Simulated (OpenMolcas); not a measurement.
# CH3ClTe: excited-state calculation (part 3 of 3)

Continued. System: CH3ClTe. Method: MC-PDFT (ftPBE)/ANO-R1, sfX2C (OpenMolcas 26.06). The geometry comes from this level: GFN2-xTB.

Geometry of the input (Å):
```
Cl -1.9369  0.0357  -0.8397
C  -0.2137  -0.1020  -0.4813
Te 0.0617  0.4520  1.6002
H  0.0870  -1.1270  -0.6597
H  0.3214  0.5720  -1.1386
H  1.6804  0.1692  1.5191
```

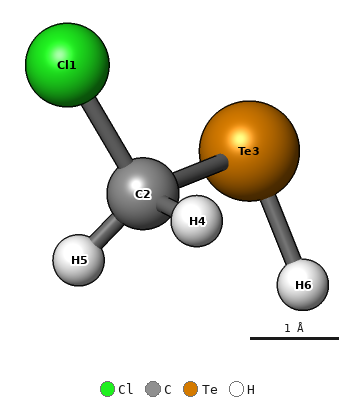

Fig. 1: The input geometry (ball-and-stick view, seen at a tilt; atoms are numbered from 1 in the order of the input).

**Log, continued**
```
      Total electronic charge=   78.000000

      Total            charge=   -0.000000
--

      Expectation values of various properties for root number:  4
      -----------------------------------------------------------

++    Molecular properties:
      ---------------------

      Charge (e):
                      =   -0.0000
      Dipole Moment (debye):
      Origin of the operator (angstrom)=   -0.3345    0.3244    0.9586
                   X=  5.8821E+00               Y=  8.0263E-01               Z=  5.7448E+00           Total=  8.2611E+00
      Quadrupole Moment (debye*angstrom):
      Origin of the operator (angstrom)=   -0.3345    0.3244    0.9586
                  XX= -5.4879E+01              XY= -1.0138E+00              XZ= -7.8848E+00              YY= -4.6217E+01
                  YZ= -1.5883E+00              ZZ= -5.5351E+01
      In traceless form (debye*angstrom)
                  XX= -4.0948E+00              XY= -1.5206E+00              XZ= -1.1827E+01              YY=  8.8980E+00
                  YZ= -2.3825E+00              ZZ= -4.8032E+00
--

      LoProp population analysis for root number:  4
      -----------------------------------------------

++    LoProp analysis:
      ----------------

++    Static properties:
      ------------------

      LoProp Charges per center

                   CL1      C2       TE3      H4       H5       H6
      Nuclear     17.0000   6.0000  52.0000   1.0000   1.0000   1.0000
      Electronic -17.4374  -6.7742 -51.3071  -0.7470  -0.7474  -0.9870

      Total       -0.4374  -0.7742   0.6929   0.2530   0.2526   0.0130
--

      Natural Bond Order analysis for root number:  4

++    Natural Bond Order analysis
      ---------------------------
      Based on LoProp computed density
      -------------------------------------------------------------------------------------
      Atom A       Atom B       Bond Order
      -------------------------------------------------------------------------------------
      NBO located      0.981 non-bonded electrons on atom CL1
      NBO located      0.989 non-bonded electrons on atom CL1
      NBO located      0.997 non-bonded electrons on atom CL1
      NBO located      0.999 non-bonded electrons on atom CL1
      NBO located      1.000 non-bonded electrons on atom CL1
      NBO located      1.000 non-bonded electrons on atom CL1
      NBO located      1.000 non-bonded electrons on atom CL1
      NBO located      0.995 non-bonded electrons on atom C2
      NBO located      0.997 non-bonded electrons on atom TE3
      NBO located      1.002 non-bonded electrons on atom TE3
      NBO located      0.998 non-bonded electrons on atom TE3
      NBO located      0.999 non-bonded electrons on atom TE3
      NBO located      1.000 non-bonded electrons on atom TE3
      NBO located      1.000 non-bonded electrons on atom TE3
      NBO located      1.000 non-bonded electrons on atom TE3
      NBO located      1.000 non-bonded electrons on atom TE3
      NBO located      1.000 non-bonded electrons on atom TE3
      NBO located      1.000 non-bonded electrons on atom TE3
      NBO located      1.000 non-bonded electrons on atom TE3
      NBO located      1.000 non-bonded electrons on atom TE3
      NBO located      1.000 non-bonded electrons on atom TE3
      NBO located      1.000 non-bonded electrons on atom TE3
      NBO located      1.000 non-bonded electrons on atom TE3
      NBO located      1.000 non-bonded electrons on atom TE3
      NBO located      1.000 non-bonded electrons on atom TE3
      NBO located      1.000 non-bonded electrons on atom TE3
      NBO located      1.000 non-bonded electrons on atom TE3
      NBO located      1.000 non-bonded electrons on atom TE3
      NBO located      1.000 non-bonded electrons on atom TE3
      NBO located      1.000 non-bonded electrons on atom TE3
      NBO located      1.000 non-bonded electrons on atom TE3
      The remaining    8.920 electrons are to be considered as diffuse
--

--

      Average orbitals are written to the RASORB file
      Natural orbitals for root   1 are written to the RASORB.1 file
      Natural orbitals for root   2 are written to the RASORB.2 file
      Natural orbitals for root   3 are written to the RASORB.3 file
      Natural orbitals for root   4 are written to the RASORB.4 file
      Spin density orbitals for root   1 are written to the SPDORB.1 file
      Spin density orbitals for root   2 are written to the SPDORB.2 file
      Spin density orbitals for root   3 are written to the SPDORB.3 file
      Spin density orbitals for root   4 are written to the SPDORB.4 file

--- Stop Module: rasscf /rc=_RC_ALL_IS_WELL_ ---
           step8.RasOrb.2 step8.RasOrb.3 step8.RasOrb.4 step8.rasscf.h5 step8.SpdOrb.1 step8.SpdOrb.2 step8.SpdOrb.3 step8.SpdOrb.4 xmldump
--- Module rasscf spent 3 seconds ---

--- Start Module: mcpdft ---

                                              &MCPDFT

                       available to each process: 1.9 GB of memory, 1 thread

 ###############################################################################
 ###    WARNING: Deprecation warning: KSDF should be replaced                ###
 ###    with FUNC keyword                                                    ###
 ###############################################################################

++    Wave function specifications:
      -----------------------------

      Number of closed shell electrons          72
      Number of electrons in active shells       6
      Max number of holes in RAS1 space          0
      Max nr of electrons in RAS3 space          0
      Number of inactive orbitals               36
      Number of active orbitals                  6
      Number of secondary orbitals              48
      Spin quantum number                      0.0
      State symmetry                             1
      Number of CSFs                           175
      Number of RASSCF root(s) available         4
--

++    Orbital specifications:
      -----------------------

      Symmetry species                           1
                                                 a
      Frozen orbitals                            0
      Inactive orbitals                         36
      Active orbitals                            6
      RAS1 orbitals                              0
      RAS2 orbitals                              6
      RAS3 orbitals                              0
      Secondary orbitals                        48
      Deleted orbitals                           0
      Number of basis functions                 90
--

++    MCPDFT specifications:
      ----------------------

      Cholesky decomposition                     On
      Type of calculation                        MS-PDFT
      On-Top Functional                          FT:PBE
      Exchange scaling factor                    1.00
      Correlation scaling factor                 1.00
      Wave function energy weight                0.00
--

      Numerical integration parameters
      --------------------------------
      Radial quadrature type:                         MHL
      Size of radial grid:                            75
      Lebedev angular grid:                           29
      Angular grid pruned with the crowding factor:  3.00E+00
                                 and fading factor:  6.00E+00
      Screening threshold for integral computation:   1.00E-11
      Radial quadrature accuracy:                     1.00E-25
      Maximum batch size:                             128
      AO values are stored on disk

++    DFT functional specifications:
      ------------------------------
      Using Libxc version: 6.2.2
      Please cite the following reference:
      S. Lehtola, C. Steigemann, M. J.T. Oliveira, and M. A.L. Marques.,  SoftwareX 7, 1–5 (2018) doi:10.1016/j.softx.2017.11.002

      * Perdew, Burke & Ernzerhof
        - J. P. Perdew, K. Burke, and M. Ernzerhof.,  Phys. Rev. Lett. 77, 3865 (1996) doi:10.1103/PhysRevLett.77.3865
        - J. P. Perdew, K. Burke, and M. Ernzerhof.,  Phys. Rev. Lett. 78, 1396 (1997) doi:10.1103/PhysRevLett.78.1396
      * Perdew, Burke & Ernzerhof
        - J. P. Perdew, K. Burke, and M. Ernzerhof.,  Phys. Rev. Lett. 77, 3865 (1996) doi:10.1103/PhysRevLett.77.3865
        - J. P. Perdew, K. Burke, and M. Ernzerhof.,  Phys. Rev. Lett. 78, 1396 (1997) doi:10.1103/PhysRevLett.78.1396
--
   File JOBOLD not found -- use JOBIPH.
      The MO-coefficients are taken from the file:
      JOBIPH
 Reference MC-SCF energies taken from diagonal elements of
 effective Hamiltonian

++    XMS-PDFT INTERMEDIATE STATE 0001
      --------------------------------

      MCSCF reference energy                                            -7291.49845553

      Integrated total density:                                                 78.000
      Integrated alpha density before functional transformation:                39.000
      Integrated  beta density before functional transformation:                39.000
      Integrated alpha density  after functional transformation:                44.374
      Integrated  beta density  after functional transformation:                33.626
      Integrated alpha tau     before functional transformation:                 0.000
      Integrated  beta tau     before functional transformation:                 0.000
      Integrated alpha tau      after functional transformation:                 0.000
      Integrated  beta tau      after functional transformation:                 0.000
      NOTE:
      Densities after transformation are intermediate quantities
      and should not be interpreted as real spin densities

      Exchange energy scaling factor                                          1.000000
      Correlation energy scaling factor                                       1.000000

      Integrated alpha exchange energy                                     -122.511586
      Integrated beta  exchange energy                                      -86.496620
      Integrated  correlation   energy                                       -3.719764

      Nuclear Repulsion energy                                            307.78052108
      CASSCF contribution energy                                        -7082.64451179
      On-top energy                                                      -212.72797013

      Total MCPDFT energy for state   1                                 -7295.37248191
--

++    XMS-PDFT INTERMEDIATE STATE 0002
      --------------------------------

      MCSCF reference energy                                            -7291.33445760

      Integrated total density:                                                 78.000
      Integrated alpha density before functional transformation:                39.000
      Integrated  beta density before functional transformation:                39.000
      Integrated alpha density  after functional transformation:                44.455
      Integrated  beta density  after functional transformation:                33.545
      Integrated alpha tau     before functional transformation:                 0.000
      Integrated  beta tau     before functional transformation:                 0.000
      Integrated alpha tau      after functional transformation:                 0.000
      Integrated  beta tau      after functional transformation:                 0.000
      NOTE:
      Densities after transformation are intermediate quantities
      and should not be interpreted as real spin densities

      Exchange energy scaling factor                                          1.000000
      Correlation energy scaling factor                                       1.000000

      Integrated alpha exchange energy                                     -122.511925
      Integrated beta  exchange energy                                      -86.467288
      Integrated  correlation   energy                                       -3.712503

      Nuclear Repulsion energy                                            307.78052108
      CASSCF contribution energy                                        -7082.53301467
      On-top energy                                                      -212.69171601

      Total MCPDFT energy for state   2                                 -7295.22473068
--

++    XMS-PDFT INTERMEDIATE STATE 0003
      --------------------------------

      MCSCF reference energy                                            -7291.28940449

      Integrated total density:                                                 78.000
      Integrated alpha density before functional transformation:                39.000
      Integrated  beta density before functional transformation:                39.000
      Integrated alpha density  after functional transformation:                44.513
      Integrated  beta density  after functional transformation:                33.487
      Integrated alpha tau     before functional transformation:                 0.000
      Integrated  beta tau     before functional transformation:                 0.000
      Integrated alpha tau      after functional transformation:                 0.000
      Integrated  beta tau      after functional transformation:                 0.000
      NOTE:
      Densities after transformation are intermediate quantities
      and should not be interpreted as real spin densities

      Exchange energy scaling factor                                          1.000000
      Correlation energy scaling factor                                       1.000000

      Integrated alpha exchange energy                                     -122.525634
      Integrated beta  exchange energy                                      -86.451406
      Integrated  correlation   energy                                       -3.707450

      Nuclear Repulsion energy                                            307.78052108
      CASSCF contribution energy                                        -7082.50340641
      On-top energy                                                      -212.68448976

      Total MCPDFT energy for state   3                                 -7295.18789617
--

++    XMS-PDFT INTERMEDIATE STATE 0004
      --------------------------------

      MCSCF reference energy                                            -7291.22143991

      Integrated total density:                                                 78.000
      Integrated alpha density before functional transformation:                39.000
      Integrated  beta density before functional transformation:                39.000
      Integrated alpha density  after functional transformation:                44.655
      Integrated  beta density  after functional transformation:                33.345
      Integrated alpha tau     before functional transformation:                 0.000
      Integrated  beta tau     before functional transformation:                 0.000
      Integrated alpha tau      after functional transformation:                 0.000
      Integrated  beta tau      after functional transformation:                 0.000
      NOTE:
      Densities after transformation are intermediate quantities
      and should not be interpreted as real spin densities

      Exchange energy scaling factor                                          1.000000
      Correlation energy scaling factor                                       1.000000

      Integrated alpha exchange energy                                     -122.639317
      Integrated beta  exchange energy                                      -86.444477
      Integrated  correlation   energy                                       -3.715102

      Nuclear Repulsion energy                                            307.78052108
      CASSCF contribution energy                                        -7082.31965854
      On-top energy                                                      -212.79889666

      Total MCPDFT energy for state   4                                 -7295.11855520
--

++       XMS-PDFT FINAL RESULTS
      -------------------------

      XMS-PDFT Effective Hamiltonian
      (diagonal values increased by  7290.00 hartree)
       -5.372482  0.000028 -0.000039  0.000113
        0.000028 -5.224731  0.005974  0.002055
       -0.000039  0.005974 -5.187896  0.004081
        0.000113  0.002055  0.004081 -5.118555

::    MSPDFT root number  1 Total energy:  -7295.37248198
::    MSPDFT root number  2 Total energy:  -7295.22569338
::    MSPDFT root number  3 Total energy:  -7295.18722716
::    MSPDFT root number  4 Total energy:  -7295.11826144

      XMS-PDFT Eigenvectors:

      Intermediate-state Basis
       Root    1      Root    2      Root    3      Root    4
       -1.000000       0.000221       0.000223       0.000437
        0.000194       0.987873      -0.153606       0.022648
       -0.000228      -0.154717      -0.986109       0.060422
        0.000447      -0.013053       0.063193       0.997916

      Reference-state Basis
       Root    1      Root    2      Root    3      Root    4
       -1.000000       0.000023       0.000027       0.000036
        0.000023       0.999636      -0.026936       0.001440
       -0.000028      -0.026935      -0.999637      -0.000925
        0.000036      -0.001464      -0.000886       0.999999
--

--- Stop Module: mcpdft /rc=_RC_ALL_IS_WELL_ ---
--- Module mcpdft spent 4 seconds ---

.##################.
.# Happy landing! #.
.##################.

    Timing: Wall=17.25 User=14.97 System=1.54
```

**Summary**

- outcome: converged
- total energy: −7295.372482 hartree
- basis functions: 90
- hardware: 1 thread of Arm Neoverse V2, 24 GiB of memory available, shared host
- wall time: 18 s
- peak memory: 0.27 GiB
